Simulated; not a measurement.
# Geometry relaxation, with input and output: CH$_{14}$O$_{4}$Si$_{4}$ (part 1 of 2)

CH$_{14}$O$_{4}$Si$_{4}$, computed with RKS PBE0-D4/def2-SVP.

The input holds or restrains some coordinates.

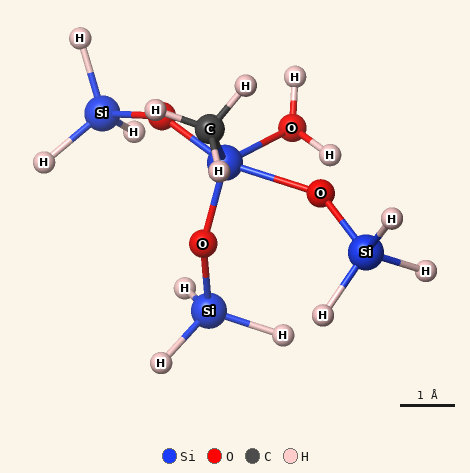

Fig. 1: The starting structure (ball-and-stick view, seen at a tilt).

## Input
```yaml
crystal:
  periodic: [false, false, false]
  atoms:
    - {symbol: Si, position_ang: [-0.323700, 0.415300, 0.217400]}
    - {symbol: O, position_ang: [-0.233500, 0.391100, -1.740300]}
    - {symbol: Si, position_ang: [0.728100, 0.503400, -3.019300]}
    - {symbol: O, position_ang: [-0.957500, 0.280800, 1.740700]}
    - {symbol: Si, position_ang: [-1.044700, -0.570400, 3.108800]}
    - {symbol: O, position_ang: [0.995100, -0.508500, 0.323400]}
    - {symbol: Si, position_ang: [1.684700, -1.967500, 0.191900]}
    - {symbol: C, position_ang: [-0.139700, 2.300200, 0.154900]}
    - {symbol: H, position_ang: [-1.302000, -0.283400, -1.432100]}
    - {symbol: O, position_ang: [-1.759600, -0.588000, -0.455400]}
    - {symbol: H, position_ang: [0.455600, 1.800100, -3.652400]}
    - {symbol: H, position_ang: [2.140300, 0.404400, -2.652200]}
    - {symbol: H, position_ang: [0.332800, -0.598100, -3.906100]}
    - {symbol: H, position_ang: [-1.413900, -1.961900, 2.825100]}
    - {symbol: H, position_ang: [0.241000, -0.505700, 3.804300]}
    - {symbol: H, position_ang: [-2.113400, 0.122900, 3.831900]}
    - {symbol: H, position_ang: [3.060000, -1.703200, 0.611100]}
    - {symbol: H, position_ang: [1.593800, -2.422800, -1.198200]}
    - {symbol: H, position_ang: [0.992700, -2.906700, 1.079700]}
    - {symbol: H, position_ang: [-0.062600, 2.712100, 1.153800]}
    - {symbol: H, position_ang: [-0.985300, 2.767900, -0.338200]}
    - {symbol: H, position_ang: [0.747300, 2.572900, -0.403800]}
    - {symbol: H, position_ang: [-2.635200, -0.255000, -0.245100]}
basis:
  gaussian: {orbitals: def2-SVP}
hamiltonian: {xc: pbe0, dispersion: d4}
relax: {f_tol: 0.04, max_steps: 150, escape_saddle: false, constraints: [{distance: [0, 9]}, {distance: [1, 8]}, {distance: [0, 1]}, {distance: [8, 9]}]}
```

Machine: 4 CPU threads and a GPU, shared host.

Launch command:
```bash
dft run in.yaml --threads 4 --pin off --events-out ev --progress --plain --max-ram 66560MiB --backend cuda --devices 0, --max-vram 37GiB
```

## What the program printed
```
Functional definition: PBE0
  name "PBE0"
  cite "Adamo & Barone, J. Chem. Phys. 110, 6158 (1999) doi:10.1063/1.478522"
  cite "Perdew, Burke & Ernzerhof, Phys. Rev. Lett. 77, 3865 (1996) doi:10.1103/PhysRevLett.77.3865"
  parent pbe
  parameter a = 0.25
  parameter kappa = 0.804
  parameter beta = 0.06672455060314922
  exchange = (1 - a)*pbe_x(kappa = kappa, mu = beta*pi^2/3) + a*exact_x
  correlation = pbe_c(beta = beta)
2167 factors; integrals over basis functions are off by at most 5.9e-4 eV
mean field evaluation 1: about -40914.0236 eV, gradient 8.9e1 eV
mean field evaluation 2: about -40899.3173 eV, gradient 1.3e2 eV
mean field evaluation 4: about -40928.4151 eV, gradient 5.2e0 eV
mean field evaluation 8: about -40928.4797 eV, gradient 3.4e-1 eV
mean field evaluation 16: about -40928.4800 eV, gradient 3.3e-5 eV
mean field -40928.47995005 eV, -1504.0938958441 hartree, gradient 3.3e-5 eV, S^2 0.000000; 0 other end points of the search recorded, 0 dependent functions left out
the calculation of the forces begins
reference -40928.47999330 eV, -1504.0938974336 hartree; 54, 54 occupied and 158, 158 virtual orbitals, 2167 factors
relax step   1: F+E_penalty+E_count = -40929.12183126 eV  Δ(F+E_penalty+E_count) = +0.000e0 eV  max|allowed force component| = 1.468e0 eV/Å  Δτ_max = 0.0000 Å  (27 SCF iters, accepted)
  distance Si 0 - O 9 held at 1.876454 Å   reaction = -9.7350e-2 eV/Å
  distance O 1 - H 8 held at 1.300627 Å   reaction = +1.0043e0 eV/Å
  distance Si 0 - O 1 held at 1.959926 Å   reaction = +1.2140e0 eV/Å
  distance H 8 - O 9 held at 1.120768 Å   reaction = +5.8922e-1 eV/Å
these checks for a lower state are left out or cut short: starts, cluster_reference, orbital_swaps, neighbouring_geometries, increment
2167 factors; integrals over basis functions are off by at most 6.6e-4 eV
mean field -40928.83068941 eV, -1504.1067852779 hartree, gradient 8.5e-5 eV, S^2 0.000000; 0 other end points of the search recorded, 0 dependent functions left out
[... from here on the field's lines of each further geometry are left out, up to the last ...]
relax step   2: F+E_penalty+E_count = -40929.46330670 eV  Δ(F+E_penalty+E_count) = -3.415e-1 eV  max|allowed force component| = 7.102e-1 eV/Å  Δτ_max = 0.1480 Å  (26 SCF iters, accepted)
relax step   3: F+E_penalty+E_count = -40929.51245623 eV  Δ(F+E_penalty+E_count) = -4.915e-2 eV  max|allowed force component| = 1.945e-1 eV/Å  Δτ_max = 0.0494 Å  (29 SCF iters, accepted)
relax step   4: F+E_penalty+E_count = -40929.51668123 eV  Δ(F+E_penalty+E_count) = -4.225e-3 eV  max|allowed force component| = 3.252e-1 eV/Å  Δτ_max = 0.2000 Å  (29 SCF iters, accepted)
relax step   5: F+E_penalty+E_count = -40929.53387698 eV  Δ(F+E_penalty+E_count) = -1.720e-2 eV  max|allowed force component| = 3.228e-1 eV/Å  Δτ_max = 0.1286 Å  (27 SCF iters, accepted)
relax step   6: F+E_penalty+E_count = -40929.54937937 eV  Δ(F+E_penalty+E_count) = -1.550e-2 eV  max|allowed force component| = 2.021e-1 eV/Å  Δτ_max = 0.2000 Å  (28 SCF iters, accepted)
relax step   7: F+E_penalty+E_count = -40929.55540486 eV  Δ(F+E_penalty+E_count) = -6.025e-3 eV  max|allowed force component| = 9.040e-2 eV/Å  Δτ_max = 0.0665 Å  (25 SCF iters, accepted)
relax step   8: F+E_penalty+E_count = -40929.55809722 eV  Δ(F+E_penalty+E_count) = -2.692e-3 eV  max|allowed force component| = 2.206e-1 eV/Å  Δτ_max = 0.0869 Å  (29 SCF iters, accepted)
relax step   9: F+E_penalty+E_count = -40929.57052978 eV  Δ(F+E_penalty+E_count) = -1.243e-2 eV  max|allowed force component| = 1.544e-1 eV/Å  Δτ_max = 0.2000 Å  (28 SCF iters, accepted)
relax step  10: F+E_penalty+E_count = -40929.57868697 eV  Δ(F+E_penalty+E_count) = -8.157e-3 eV  max|allowed force component| = 4.972e-2 eV/Å  Δτ_max = 0.0982 Å  (28 SCF iters, accepted)
relax step  11: F+E_penalty+E_count = -40929.58042702 eV  Δ(F+E_penalty+E_count) = -1.740e-3 eV  max|allowed force component| = 3.701e-2 eV/Å  Δτ_max = 0.0734 Å  (26 SCF iters, accepted)
relax step  12: F+E_penalty+E_count = -40929.58135964 eV  Δ(F+E_penalty+E_count) = -9.326e-4 eV  max|allowed force component| = 5.370e-2 eV/Å  Δτ_max = 0.0615 Å  (28 SCF iters, accepted)
relax step  13: F+E_penalty+E_count = -40929.58195134 eV  Δ(F+E_penalty+E_count) = -5.917e-4 eV  max|allowed force component| = 4.939e-2 eV/Å  Δτ_max = 0.0190 Å  (23 SCF iters, accepted)
relax step  14: F+E_penalty+E_count = -40929.58239339 eV  Δ(F+E_penalty+E_count) = -4.420e-4 eV  max|allowed force component| = 3.815e-2 eV/Å  Δτ_max = 0.0229 Å  (30 SCF iters, accepted)
the calculation of the forces begins
reference -40928.93741133 eV, -1504.1107072361 hartree; 54, 54 occupied and 158, 158 virtual orbitals, 2167 factors
relax step  15: F+E_penalty+E_count = -40929.58274419 eV  Δ(F+E_penalty+E_count) = -3.508e-4 eV  max|allowed force component| = 2.813e-2 eV/Å  Δτ_max = 0.0426 Å  (29 SCF iters, accepted)
```

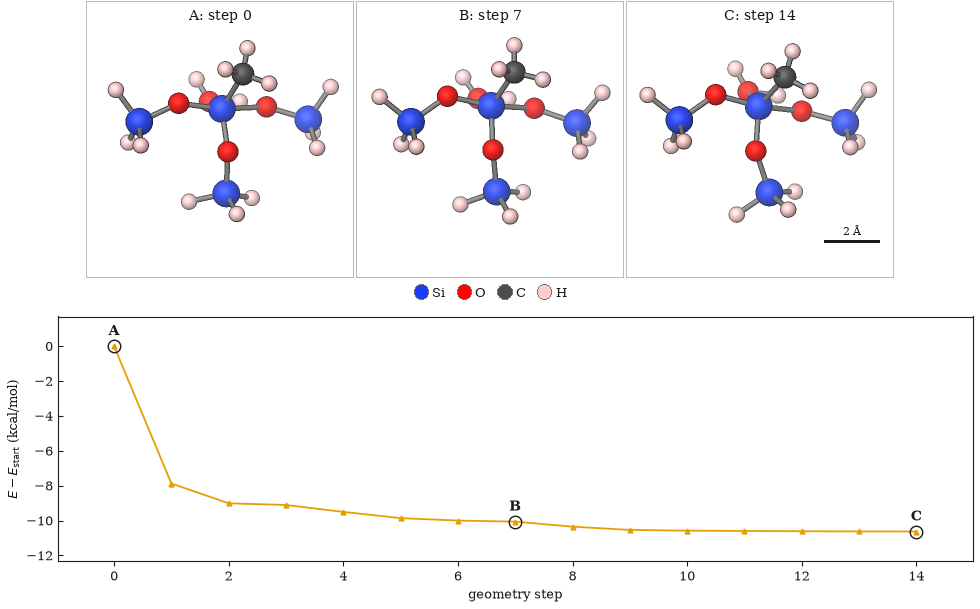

Fig. 2: Frames of the restrained relaxation (ball-and-stick view, seen at a tilt) above the curves, on which the letters mark them (the first geometry is step 0 here and step 1 in the log).

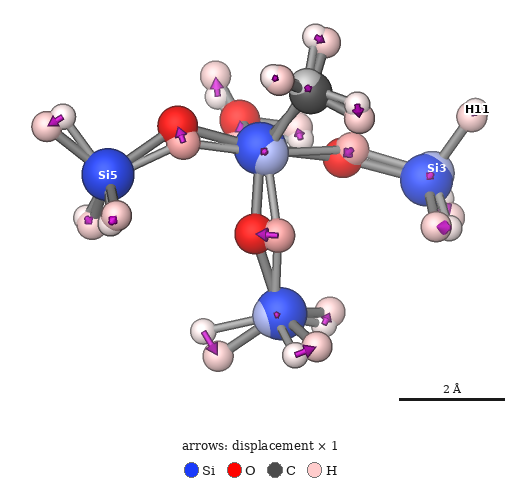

Fig. 3: Start (faint) and end (solid) with the displacements as pink arrows, at true length (ball-and-stick view, seen at a tilt). The two geometries are laid on each other by the best rigid fit. H19 moves most after the best rigid fit: 0.55 Å. Largest moves by element: H 0.55 Å, O 0.46 Å, Si 0.18 Å, C 0.15 Å. Among the contacts that change: O2–Si3 1.604 → 1.658 Å, O4–Si5 1.614 → 1.657 Å, Si1–O4 1.655 → 1.696 Å, O6–Si7 1.619 → 1.658 Å. Among the angles that change: Si1–O4–Si5 147.5° → 131.2°, O6–Si7–H17 102.4° → 109.2°, H9–O10–H23 118.0° → 124.6°. The energy falls by 10.6 kcal/mol in 14 geometry steps. The largest force component left free by the constraints goes from 1.5 to 0.028 eV/Å. (Atoms are counted from 1 in the order of the input.)

```
  distance Si 0 - O 9 held at 1.876454 Å   reaction = +3.8829e-1 eV/Å
  distance O 1 - H 8 held at 1.300627 Å   reaction = +6.5183e-2 eV/Å
  distance Si 0 - O 1 held at 1.959926 Å   reaction = +7.4021e-2 eV/Å
  distance H 8 - O 9 held at 1.120768 Å   reaction = +1.9568e-1 eV/Å
2167 factors; integrals over basis functions are off by at most 6.9e-4 eV
mean field -40928.93736867 eV, -1504.1107056684 hartree, gradient 6.1e-6 eV, S^2 0.000000; 1 other end points of the search recorded, 0 dependent functions left out
the calculation of the forces begins
reference -40928.93741133 eV, -1504.1107072361 hartree; 54, 54 occupied and 158, 158 virtual orbitals, 2167 factors
Total energy: -40929.58278685 eV, -1504.1344243492 hartree
Atom 0 at    -0.487157     0.398324     0.260461 Å, force    -0.327180    -0.150304    -0.230691 eV/Å
Atom 1 at    -0.297907     0.127961    -1.671480 Å, force    -0.061159    -0.006542     0.079606 eV/Å
Atom 2 at     0.800049     0.418579    -2.879599 Å, force    -0.002761     0.004402     0.000958 eV/Å
Atom 3 at    -1.246245     0.448430     1.776354 Å, force     0.007390    -0.006472     0.015528 eV/Å
Atom 4 at    -1.059148    -0.499187     3.122507 Å, force    -0.006926     0.007667    -0.003214 eV/Å
Atom 5 at     0.690214    -0.714044     0.604561 Å, force    -0.001254    -0.028130    -0.012347 eV/Å
Atom 6 at     1.695749    -1.920679     0.075001 Å, force     0.011275     0.008738     0.016151 eV/Å
Atom 7 at    -0.062803     2.201636     0.065901 Å, force    -0.007937     0.002117    -0.008754 eV/Å
Atom 8 at    -1.538127    -0.189869    -1.442419 Å, force    -0.016803    -0.009164     0.172920 eV/Å
Atom 9 at    -2.049381    -0.352521    -0.458404 Å, force     0.399328     0.193547    -0.021605 eV/Å
Atom 10 at     0.499669     1.707749    -3.578926 Å, force     0.001042    -0.003655     0.002005 eV/Å
Atom 11 at     2.171478     0.508570    -2.286713 Å, force    -0.011132    -0.005392    -0.006571 eV/Å
Atom 12 at     0.765915    -0.686216    -3.884844 Å, force     0.002501     0.004012     0.009116 eV/Å
Atom 13 at    -1.216100    -1.954616     2.809679 Å, force     0.002181    -0.001220    -0.001300 eV/Å
Atom 14 at     0.273067    -0.291283     3.768947 Å, force    -0.003134    -0.001823    -0.001242 eV/Å
Atom 15 at    -2.123707    -0.115957     4.098497 Å, force     0.005589     0.001407    -0.003101 eV/Å
Atom 16 at     3.114254    -1.477816     0.221391 Å, force    -0.022131    -0.006859    -0.003575 eV/Å
Atom 17 at     1.437121    -2.260166    -1.357556 Å, force    -0.001347     0.002646     0.005066 eV/Å
Atom 18 at     1.466015    -3.136707     0.909367 Å, force     0.003460     0.017470    -0.007456 eV/Å
Atom 19 at     0.018216     2.689288     1.046736 Å, force     0.000877    -0.006030    -0.002559 eV/Å
Atom 20 at    -0.845813     2.718768    -0.512155 Å, force     0.005385    -0.011911     0.008495 eV/Å
Atom 21 at     0.881563     2.326416    -0.485202 Å, force     0.000345     0.004256     0.002070 eV/Å
Atom 22 at    -2.886621     0.053238    -0.202207 Å, force     0.022389    -0.008760    -0.009500 eV/Å
Dipole moment:    -0.339301     0.136534    -0.386918 e Å
```

## Trajectory as extended XYZ (Å, eV, eV/Å), 10 of the 15 frames kept, from step=1 to step=15
```
23
Properties=species:S:1:pos:R:3:forces:R:3 step=1 energy=-40929.12183
Si   -0.3237    0.4153    0.2174   -0.5377   1.5046  -0.7790
O    -0.2335    0.3911   -1.7403   -1.4772  -0.5068   1.8708
Si    0.7281    0.5034   -3.0193    0.2997   0.1446  -0.9018
O    -0.9575    0.2808    1.7407   -0.2359   0.5931  -0.4867
Si   -1.0447   -0.5704    3.1088   -0.2111   0.0985   0.1446
O     0.9951   -0.5085    0.3234    0.2204   0.4404   0.1677
Si    1.6847   -1.9675    0.1919    0.3138  -0.1106   0.0464
C    -0.1397    2.3002    0.1549   -0.0789  -1.0127   0.1281
H    -1.3020   -0.2834   -1.4321   -0.0828   0.1241  -0.0659
O    -1.7596   -0.5880   -0.4554    0.5998   0.1011  -0.3023
H     0.4556    1.8001   -3.6524    0.1232   0.4456  -0.4591
H     2.1403    0.4044   -2.6522    0.6362  -0.0500   0.0978
H     0.3328   -0.5981   -3.9061    0.0946  -0.3477  -0.5609
H    -1.4139   -1.9619    2.8251   -0.1266  -0.6057   0.0769
H     0.2410   -0.5057    3.8043    0.4595  -0.1145   0.4782
H    -2.1134    0.1229    3.8319   -0.3635  -0.0329   0.6973
H     3.0600   -1.7032    0.6111    0.6502  -0.3424   0.0913
H     1.5938   -2.4228   -1.1982    0.0694  -0.3241  -0.5109
H     0.9927   -2.9067    1.0797   -0.1316  -0.4902   0.3010
H    -0.0626    2.7121    1.1538    0.0050   0.1506   0.5440
H    -0.9853    2.7679   -0.3382   -0.4689   0.1799  -0.2938
H     0.7473    2.5729   -0.4038    0.4833   0.0985  -0.3825
H    -2.6352   -0.2550   -0.2451   -0.2406   0.0566   0.0988
23
Properties=species:S:1:pos:R:3:forces:R:3 step=3 energy=-40929.51246
Si   -0.3339    0.4530    0.2099   -0.1077  -0.0179  -0.2953
O    -0.2749    0.3961   -1.7483   -0.3135  -0.1309   0.0904
Si    0.7171    0.5170   -3.0624    0.1945   0.0309  -0.1920
O    -0.9943    0.3222    1.7556   -0.1316   0.0900   0.0933
Si   -1.0925   -0.5418    3.1497    0.0236  -0.0768   0.0899
O     1.0109   -0.4890    0.3296    0.0852   0.0070   0.1148
Si    1.7321   -1.9659    0.1926    0.0453  -0.0924  -0.0309
C    -0.1504    2.3055    0.1347    0.0249  -0.0626   0.0185
H    -1.3786   -0.2243   -1.4508    0.1236  -0.0016   0.1418
O    -1.7735   -0.5509   -0.4540    0.0711   0.2922  -0.1142
H     0.5242    1.8282   -3.7607   -0.0012  -0.0158   0.0266
H     2.1551    0.4058   -2.6618   -0.0440  -0.0022   0.0266
H     0.3988   -0.5756   -4.0363    0.0077   0.0150   0.0332
H    -1.4677   -1.9702    2.8915    0.0137   0.0152  -0.0116
H     0.2024   -0.5232    3.9000   -0.0087  -0.0099  -0.0226
H    -2.1509    0.0634    4.0153    0.0157  -0.0028  -0.0171
H     3.1635   -1.8384    0.5912   -0.0200   0.0122  -0.0070
H     1.6583   -2.4585   -1.2185   -0.0101   0.0107   0.0123
H     1.0589   -2.9595    1.0851    0.0035   0.0143  -0.0119
H    -0.0648    2.7303    1.1444   -0.0036   0.0011  -0.0227
H    -1.0233    2.7559   -0.3636    0.0036  -0.0025   0.0076
H     0.7356    2.5727   -0.4611   -0.0263   0.0043   0.0068
H    -2.6518   -0.2532   -0.1821    0.0542  -0.0775   0.0634
```

Timing: the PBE0-D4/def2-SVP run behind this (23 atoms in its input) took 48 s (wall time) on one NVIDIA H100 GPU, with 4 threads of AMD EPYC 7R13. The machine and GPU were shared, and the program was a development build.
